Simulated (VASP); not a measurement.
# A single sheet of Bi2Te2S: relaxation and electronic structure, part 2 of 2

How does a single sheet of Bi2Te2S behave as a surface?

VASP 6.6.1; PBEsol; plane waves and PAW (S, Bi, Te).

So far. Step 2 (Surface relaxation): The run ended after 12 ionic steps, 0.050 eV below its first step, once the forces on the free atoms met EDIFFG = -0.03.

### Step 3. Vacuum level and density of states

A static run writes the electrostatic potential without exchange and correlation (LVHAR), which is flat in the vacuum and gives the level to count from. The dipole correction cancels the field that unlike faces would set up across the vacuum.

Input file INCAR:

```
SYSTEM = Bi2Te2S
PREC = Normal
ENCUT = 300
EDIFF = 1E-06
NELM = 120
ISMEAR = 0
SIGMA = 0.05
LREAL = .FALSE.
ALGO = Fast
GGA = PS
NBANDS = 29
LORBIT = 11
LWAVE = .FALSE.
LCHARG = .TRUE.
IDIPOL = 3
LDIPOL = .TRUE.
DIPOL = 0.5 0.5 0.507
LVHAR = .TRUE.
LVACPOTAV = .TRUE.
LELF = .TRUE.
NEDOS = 1500
```

Input file POSCAR:

```
Bi2Te2S
1.0
    4.3168102430      0.0000000000      0.0000000000
   -2.1584051210      3.7384673340      0.0000000000
    0.0000000000      0.0000000000     22.3204654327
S Bi Te
1 2 2
Direct
    0.3333333330      0.6666666670      0.6581588216
    0.0000000000      0.0000000000      0.6037913134
    0.3333333330      0.6666666670      0.4194365360
    0.6666666670      0.3333333330      0.5114045268
    0.0000000000      0.0000000000      0.3411800882
```

Input file KPOINTS:

```
Automatic mesh
0
Gamma
9 9 1
0 0 0
```

Input file KPOINTS_OPT:

```
Line mode
14
Line-mode
Reciprocal
  0.00000000   0.00000000   0.00000000 GAMMA
  0.50000000   0.00000000   0.00000000 M

  0.50000000   0.00000000   0.00000000 M
  0.33333333   0.33333333   0.00000000 K

  0.33333333   0.33333333   0.00000000 K
  0.00000000   0.00000000   0.00000000 GAMMA
```

PAW data sets: S, Bi and Te (PBE family, release 64).

On the command line:

```bash
$ mpirun -np 2 vasp_std
```

What it wrote:

```text
[banner, memory and clock lines left out]
running    2 mpi-ranks, on    1 nodes
 distrk:  each k-point on    2 cores,    1 groups
 distr:  one band on    1 cores,    2 groups

 POSCAR found type information on POSCAR S BiTe
 POSCAR found :  3 types and       5 ions
 [... a notice as in an earlier step ...]

 LDA part: xc-table for (Slater+PW92), standard interpolation
|                                                                             |
|           W    W    AA    RRRRR   N    N  II  N    N   GGGG   !!!           |
|           W    W   A  A   R    R  NN   N  II  NN   N  G    G  !!!           |
|           W    W  A    A  R    R  N N  N  II  N N  N  G       !!!           |
|           W WW W  AAAAAA  RRRRR   N  N N  II  N  N N  G  GGG   !            |
|           WW  WW  A    A  R   R   N   NN  II  N   NN  G    G                |
|           W    W  A    A  R    R  N    N  II  N    N   GGGG   !!!           |
|                                                                             |
|     The number of bands has been changed from the values supplied in        |
|     The orbitals not found in the WAVECAR file will be initialized with     |
|     random numbers, which is usually adequate. For correlated               |
|     calculations, however, you should redo the groundstate calculation.     |
|     I found NBANDS = 29. Now, NBANDS = 30.                                  |
|                                                                             |

 POSCAR, INCAR and KPOINTS ok, starting setup
 FFT: planning ... GRIDC
 FFT: planning ... GRID_SOFT
 FFT: planning ... GRID
 WAVECAR not read
 entering main loop
       N       E                     dE             d eps       ncg     rms          rms(c)
DAV:   1     0.127932334300E+03    0.12793E+03   -0.63995E+03   720   0.439E+02
DAV:   2    -0.566529133049E+01   -0.13360E+03   -0.12666E+03  1048   0.107E+02
DAV:   3    -0.210367190051E+02   -0.15371E+02   -0.15146E+02   904   0.390E+01
DAV:   4    -0.217856090867E+02   -0.74889E+00   -0.74857E+00   970   0.924E+00
DAV:   5    -0.217983830424E+02   -0.12774E-01   -0.12774E-01  1044   0.140E+00    0.797E+00
RMM:   6    -0.211084197520E+02    0.68996E+00   -0.92231E-01   857   0.245E+00    0.517E+00
RMM:   7    -0.211935900610E+02   -0.85170E-01   -0.17283E-01   846   0.123E+00    0.282E+00
RMM:   8    -0.211652320045E+02    0.28358E-01   -0.89459E-02   949   0.861E-01    0.127E+00
RMM:   9    -0.210438942029E+02    0.12134E+00   -0.20074E-02   856   0.481E-01    0.323E-01
RMM:  10    -0.210442753027E+02   -0.38110E-03   -0.38955E-03  1029   0.231E-01    0.265E-01
RMM:  11    -0.210444149676E+02   -0.13966E-03   -0.52990E-04   970   0.858E-02    0.838E-02
RMM:  12    -0.210444680763E+02   -0.53109E-04   -0.16192E-04   990   0.497E-02    0.181E-02
RMM:  13    -0.210445297172E+02   -0.61641E-04   -0.52650E-05   976   0.266E-02    0.231E-02
RMM:  14    -0.210445848523E+02   -0.55135E-04   -0.21930E-05   960   0.164E-02    0.711E-03
RMM:  15    -0.210446299037E+02   -0.45051E-04   -0.12711E-05   891   0.104E-02    0.689E-03
RMM:  16    -0.210446678171E+02   -0.37913E-04   -0.68804E-06   876   0.706E-03    0.407E-03
RMM:  17    -0.210446837073E+02   -0.15890E-04   -0.19236E-06   837   0.400E-03    0.259E-03
RMM:  18    -0.210447169039E+02   -0.33197E-04   -0.48295E-06   908   0.476E-03    0.113E-03
RMM:  19    -0.210447211281E+02   -0.42242E-05   -0.52297E-07   747   0.205E-03    0.135E-03
RMM:  20    -0.210447300194E+02   -0.88913E-05   -0.45006E-07   796   0.169E-03    0.918E-04
RMM:  21    -0.210447302174E+02   -0.19795E-06   -0.62733E-08   599   0.896E-04
|                                                                             |
|           W    W    AA    RRRRR   N    N  II  N    N   GGGG   !!!           |
|           W    W   A  A   R    R  NN   N  II  NN   N  G    G  !!!           |
|           W    W  A    A  R    R  N N  N  II  N N  N  G       !!!           |
|           W WW W  AAAAAA  RRRRR   N  N N  II  N  N N  G  GGG   !            |
|           WW  WW  A    A  R   R   N   NN  II  N   NN  G    G                |
|           W    W  A    A  R    R  N    N  II  N    N   GGGG   !!!           |
|                                                                             |
|     Did not find any points to average over, which means that no vacuum     |
|     field-free region was found. Please increase the size of  your cell     |
|     in the dimension of the dipole correction to obtain accurate            |
|     workfunction values.                                                    |
|                                                                             |

   1 F= -.21044730E+02 E0= -.21044730E+02  d E =-.104271E-10
 Start KPOINTS_OPT (optional k-point list driver)
k-point batch [1-12\42]
       N       E                     dE             ncg
DAV:   1    -0.173448540761E+03   -0.26369E+04      720
DAV:   2    -0.180943968203E+04   -0.16360E+04     1034
DAV:   3    -0.200053523829E+04   -0.19110E+03      874
DAV:   4    -0.200958284220E+04   -0.90476E+01      966
DAV:   5    -0.200974029643E+04   -0.15745E+00     1042
DAV:   6    -0.200974561105E+04   -0.53146E-02      974
DAV:   7    -0.200974586134E+04   -0.25029E-03     1080
DAV:   8    -0.200974587255E+04   -0.11217E-04      902
DAV:   9    -0.200974587332E+04   -0.77077E-06      616
[...]
k-point batch [37-42\42]
       N       E                     dE             ncg
DAV:   1     0.281411222979E+04   -0.40611E+03      360
DAV:   2     0.196388427589E+04   -0.85023E+03      530
DAV:   3     0.185777362680E+04   -0.10611E+03      436
DAV:   4     0.185326749694E+04   -0.45061E+01      474
DAV:   5     0.185318173943E+04   -0.85758E-01      538
DAV:   6     0.185317906919E+04   -0.26702E-02      488
DAV:   7     0.185317895043E+04   -0.11876E-03      554
DAV:   8     0.185317894516E+04   -0.52687E-05      448
DAV:   9     0.185317894482E+04   -0.34211E-06      304
```

Elapsed: 28 s, on 2 MPI ranks of Intel Xeon 6975P-C (Granite Rapids), shared host; peak memory 0.36 GiB.

From OUTCAR (step 3):

```text
The static configuration has the point symmetry C_3v.

 Found     12 irreducible k-points:

   k-points           NKPTS =     12   k-points in BZ     NKDIM =     12   number of bands    NBANDS=     30

   NELECT =      28.0000    total number of electrons

 dipolmoment           0.000000      0.000000      0.067499 electrons x Angstroem

 E-fermi :  -1.0476

 k-point     1 :       0.0000    0.0000    0.0000
  band No.  band energies     occupation
    ...
     10      -2.1644      2.00000
     11      -2.1212      2.00000
     12      -1.7576      2.00000
     13      -1.5603      2.00000
     14      -1.5603      2.00000
     15      -0.2419      0.00000
     16       0.4750      0.00000
     17       0.4750      0.00000
     18       1.2137      0.00000
     19       1.5099      0.00000
    ...

 k-point     2 :       0.1111   -0.0000    0.0000
  band No.  band energies     occupation
    ...
     10      -2.4087      2.00000
     11      -2.1532      2.00000
     12      -1.8780      2.00000
     13      -1.5259      2.00000
     14      -1.2803      2.00000
     15      -0.0926      0.00000
     16       0.6716      0.00000
     17       0.7414      0.00000
     18       1.2149      0.00000
     19       1.7189      0.00000
    ...

  Total       -1.4639746     -1.4639746     -0.0388014     -0.0000000      0.0000000      0.0000000
  in kB       -6.5115494     -6.5115494     -0.1725830     -0.0000000      0.0000000      0.0000000
  external PRESSURE =      -4.3985606 kB  Pullay stress =       0.0000000 kB

 POSITION                                       TOTAL-FORCE (eV/Angst)
 -----------------------------------------------------------------------------------
     -0.00000      2.49231     14.69041        -0.000000      0.000000      0.002563
      0.00000      0.00000     13.47690         0.000000     -0.000000      0.004663
     -0.00000      2.49231      9.36202         0.000000     -0.000000      0.009497
      2.15841      1.24616     11.41479         0.000000     -0.000000     -0.012125
      0.00000      0.00000      7.61530         0.000000     -0.000000     -0.004598
 -----------------------------------------------------------------------------------
    total drift:                                0.000005      0.000007      0.002781

  FREE ENERGIE OF THE ION-ELECTRON SYSTEM (eV)
  ---------------------------------------------------
  free  energy   TOTEN  =       -21.0447302174 eV

  energy  without entropy=      -21.0447302173  energy(sigma->0) =      -21.04473022

 vacuum level on the upper side and lower side of the slab         4.972         4.215

 total charge
# of ion       s       p       d       tot
------------------------------------------
    1        1.359   2.276   0.000   3.635
    2        1.814   1.493   0.151   3.459
    3        1.804   1.616   0.137   3.557
    4        1.380   1.984   0.022   3.386
    5        1.397   1.936   0.019   3.352
--------------------------------------------------
tot          7.754   9.305   0.330  17.389

[... 6 parts as in an earlier step ...]

[... 6 further parts left out ...]
```

This step gave:

- electronic cycles: 21
- Fermi energy: -1.048 eV
- least gap on mesh and path: 1.020 eV
- least direct gap on mesh and path: 1.188 eV
- dipole moment: 0, 0, 0.06750 e·Å
- vacuum levels: 4.972, 4.215 eV
- ionisation potentials of the upper and lower face: 6.234, 5.477 eV
- electron affinities of the upper and lower face: 5.214, 4.457 eV

The electronic bands at the labelled points (eV, zero at the valence-band top; v1 is the highest filled band, c1 the lowest empty one):

| point | v4 | v3 | v2 | v1 | c1 | c2 | c3 | c4 |
| --- | --- | --- | --- | --- | --- | --- | --- | --- |
| Γ | -0.86 | -0.50 | -0.30 | -0.30 | 1.02 | 1.74 | 1.74 | 2.48 |
| M | -1.59 | -0.86 | -0.70 | -0.55 | 1.45 | 2.57 | 2.66 | 3.45 |
| K | -2.18 | -1.07 | -0.36 | -0.28 | 2.38 | 2.58 | 2.73 | 4.47 |
| Γ | -0.86 | -0.50 | -0.30 | -0.30 | 1.02 | 1.74 | 1.74 | 2.48 |

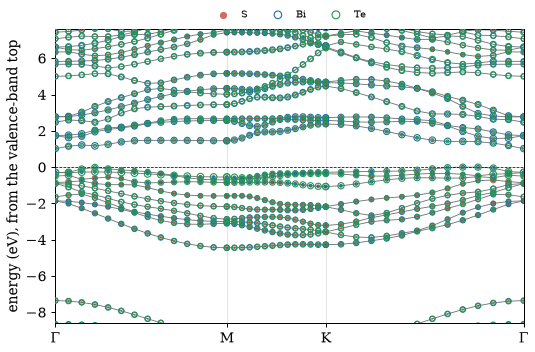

Electronic bands along the path; dots are coloured as in the legend, and their area grows with the weight.

The density of states has structure finer than the step of the table below, so its rows give means over 1 eV, whole bins alone (the curve runs from -12.0 to 8.93 eV). Peaks (eV: height): total -0.9: 8.88, -0.5: 10.7, 2.6: 10.2, 7.4: 10.3; S s -11.6: 1.55, -11.4: 0.303, -10.4: 0.933, -9.1: 0.304; S p -0.9: 1.18, -0.6: 1.38, -0.5: 1.64, 2.6: 0.977; Bi s -10.8: 1.58, -10.4: 2.45, -9.6: 1.68, -9.1: 2.34; Bi p 1.9: 2.38, 2.2: 2.68, 2.6: 3.24, 4.0: 2.03.

Means over bins of 0.083 eV. Table of density of states by energy, zero at the valence-band top; means over each step; 7 of 9 lines; values in states/eV/cell:

| energy (eV) | total | S s | S p | Bi s | Bi p | Bi d | Te s |
| --- | --- | --- | --- | --- | --- | --- | --- |
| -11 | 1.63 | 0.115 | 0.00234 | 0.606 | 0.0317 | 0.00298 | 0.447 |
| -10 | 2.94 | 0.226 | 0.0153 | 0.755 | 0.0668 | 0.0104 | 1.11 |
| -9 | 2.05 | 0.148 | 0.0105 | 0.793 | 0.0353 | 0.00539 | 0.635 |
| -8 | 0.526 | 0.0316 | 0.00294 | 0.225 | 0.00749 | 1.6e-4 | 0.173 |
| -7 | 0.0551 | 0.00508 | 2.6e-4 | 0.0245 | 1.9e-4 | 2.8e-6 | 0.0171 |
| -6 | 0 | 0 | 0 | 0 | 0 | 0 | 0 |
| -5 | 0.0102 | 8.3e-5 | 4.7e-4 | 0 | 0.00253 | 2.3e-5 | 9.1e-5 |
| -4 | 2.07 | 0.00951 | 0.145 | 0.00302 | 0.533 | 0.00851 | 0.0124 |
| -3 | 4.34 | 0.0138 | 0.530 | 0.0248 | 1.09 | 0.0331 | 0.0474 |
| -2 | 4.27 | 0.0192 | 0.521 | 0.0284 | 0.979 | 0.0446 | 0.0498 |
| -1 | 4.31 | 0.00803 | 0.628 | 0.0924 | 0.275 | 0.112 | 0.0152 |
| 0 | 3.06 | 0.00187 | 0.419 | 0.177 | 0.0577 | 0.0668 | 0.00354 |
| 1 | 0.627 | 0.0123 | 0.0139 | 0.00513 | 0.260 | 0.00639 | 0.0244 |
| 2 | 3.39 | 0.0289 | 0.210 | 0.0219 | 1.26 | 0.0555 | 0.0826 |
| 3 | 3.62 | 0.0163 | 0.253 | 0.0329 | 1.25 | 0.0467 | 0.0515 |
| 4 | 3.40 | 0.0142 | 0.174 | 0.00806 | 1.06 | 0.107 | 0.0207 |
| 5 | 3.03 | 0.0128 | 0.158 | 0.00483 | 0.629 | 0.160 | 0.0128 |
| 6 | 3.04 | 0.00558 | 0.0330 | 0.00574 | 0.0810 | 0.212 | 0.00990 |
| 7 | 5.79 | 0.00621 | 0.111 | 0.0138 | 0.147 | 0.459 | 0.0211 |
| 8 | 5.46 | 0.00712 | 0.0616 | 0.0267 | 0.150 | 0.407 | 0.0262 |

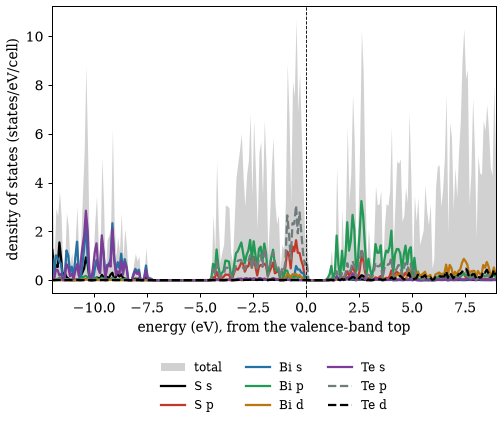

Density of states, plotted against energy.

The planar average of the electrostatic potential oscillates, so the rows of the table below give means over windows of 1 Å about each position, cut where the curve ends. Its maxima inside the range that stand out by 2 % of the span (Å: eV): 8.5: -4.06, 10.5: -0.577, 12.4: -0.559. Its minima: 7.7: -10.7, 9.3: -8.86, 11.4: -10.4, 13.5: -8.85.

Zero at the Fermi level. Table of planar average of the electrostatic potential by height; means over each step:

| height (Å) | planar average of the electrostatic potential (eV) |
| --- | --- |
| 0 | 5.50 |
| 1 | 5.26 |
| 2 | 5.26 |
| 3 | 5.26 |
| 4 | 5.26 |
| 5 | 5.22 |
| 6 | 4.60 |
| 7 | -3.27 |
| 8 | -7.89 |
| 9 | -7.03 |
| 10 | -4.31 |
| 11 | -6.54 |
| 12 | -4.88 |
| 13 | -5.51 |
| 14 | -8.04 |
| 15 | -2.97 |
| 16 | 5.21 |
| 17 | 5.98 |
| 18 | 6.02 |
| 19 | 6.02 |
| 20 | 6.02 |
| 21 | 6.02 |
| 22 | 6.01 |

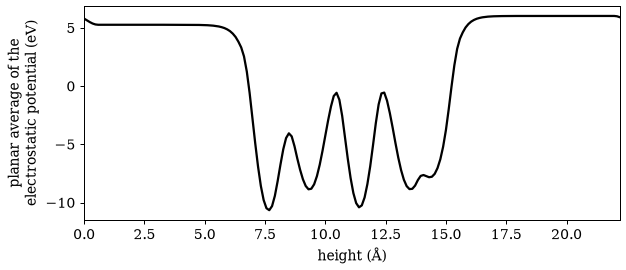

Planar average of the electrostatic potential against height.

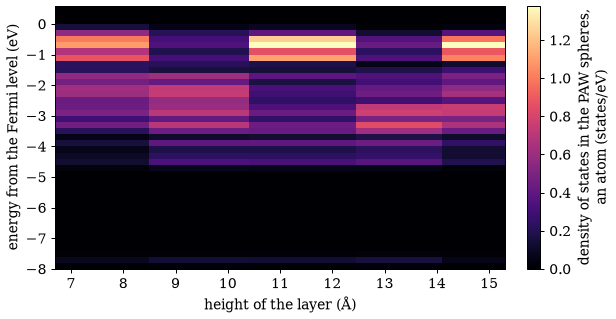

Density of states in the PAW spheres, an atom over height of the layer and energy from the Fermi level.

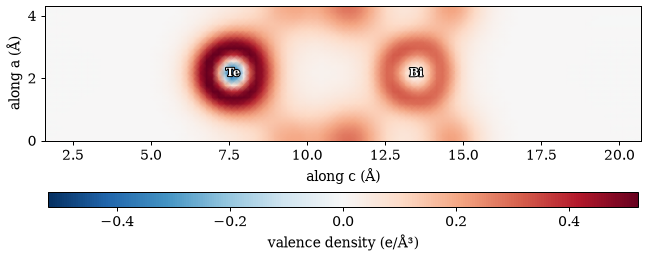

Valence density in the ca plane at fractional y = 0.000, with atoms of Bi and Te within 0.2 Å of it. It is the smooth field of the valence electrons, not physical close to the nuclei. The map starts off the cell's origin, so that atoms lie inside it. The far vacuum is left out of the map.

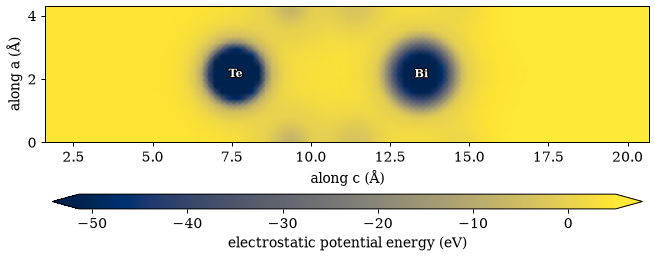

Electrostatic potential energy in the ca plane at fractional y = 0.000, with atoms of Bi and Te within 0.2 Å of it. With pseudopotentials it is smooth inside the atoms' cores, unlike the true potential. The map starts off the cell's origin, so that atoms lie inside it. The far vacuum is left out of the map.

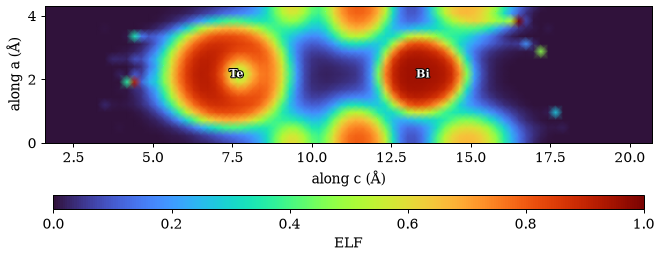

ELF in the ca plane at fractional y = 0.000, with atoms of Bi and Te within 0.2 Å of it. It is the smooth field of the valence electrons, not physical close to the nuclei. The map starts off the cell's origin, so that atoms lie inside it. The far vacuum is left out of the map.

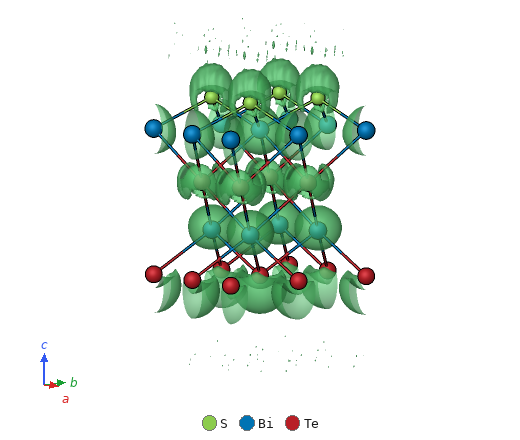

Surface of ELF = 0.85. 2×2×1 cells are drawn. Bonds to atoms that aren't drawn are left out.

The map of layer states is cut here 0.5 eV above the Fermi level, so it leaves out the states above that.

The vacuum level lies 6.23 eV above the highest filled level at the upper face; the two faces differ by 0.76 eV, the step that the slab's dipole of 0.067 e·Å makes.

VASP counts the dipole in electrons times Å, so a positive number points the physical dipole along −c.

The program found no field-free point at its default tolerance, but its printed level agrees with the flat part of the planar average.

### Step 4. Derived quantities

This step: slab, PBEsol; plane waves and PAW (VASP 6.6.1).

No new run; the numbers come from the runs before.

This step gave:

* ionisation potential at the upper face: 6.234 eV

### Step 5. Summary of results

- ionisation potential of the clean slab: 6.23 eV

The ionisation potential is 6.23 eV at the upper face and 5.48 eV at the lower. The atom that ends on top (S) moved inwards by 0.13 Å, counted from the mean of all atoms. Semilocal band edges put the ionisation potential too low and the gap too small. Spin-orbit coupling is left out, which matters for the heavy elements here. The cell in the plane was kept as given and was not relaxed here. The slab has a gap, so the level below the vacuum is counted from the highest filled level.

[Lines on the potential files, build, host, timing and source positions are cut from VASP's logs without a mark.]

[Logs are printed without paths, hosts, clocks, repeated set-up lines and the standing remarks that a program may print on its own settings, such as how far it seeks lower states.]

[Hosts, paths, dates, database ids (printed as entryN), source tags and the programs' standing remarks are cut or masked in the printed files.]

[Runs that stopped without an error message from VASP are left out.]

[In band tables of VASP the shares of atoms and orbitals are scaled to a sum of 1 inside the atoms' spheres.]
